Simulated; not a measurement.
# Majority and minority states of Cs₂NaFeCl₆

Cs₂NaFeCl₆, cubic, space group Fm3̄m (No. 225), a = 10.340 Å. A PBE+U calculation by the program (a plane-wave cutoff of 420 eV and 4 × 4 × 4 k-points); the density of states was taken on 8 × 8 × 8 k-points. An effective U acts on Fe d (5.3 eV). Moments: Fe 4.0 μB, on a single atom of the cell. Other orders can lie lower.

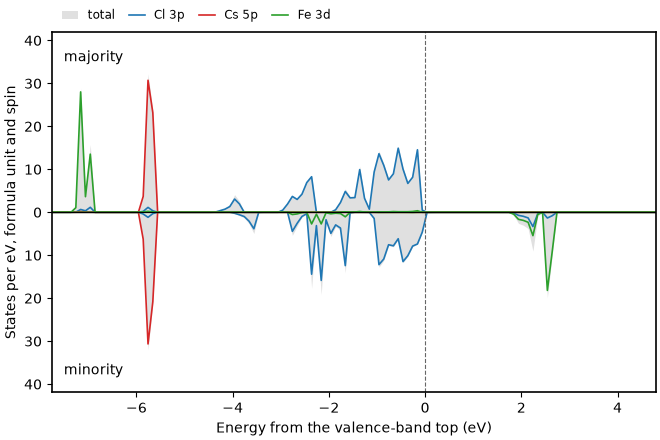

The net spin moment, the surplus of filled majority states, is 5.00 μB per formula unit. The gap is 1.8 eV wide, both spins counted. Averaged over filled and empty states, the Fe 3d states of the two spins are centred at −7.0 and 1.5 eV, an exchange splitting of 8.5 eV, to which U adds.

Spin–orbit coupling is left out; it splits the Cs 5p level in two, over 1 eV apart.

Cost of the run (SCF, bands and DOS, PBE+U, spin-polarised, Cs2NaFeCl6, 10 atoms, k-mesh 4×4×4, cutoff 420 eV, dense mesh 8×8×8): 41 s of wall time on 4 threads of Intel Xeon Platinum 8581C at 2.10GHz (Emerald Rapids), shared host.
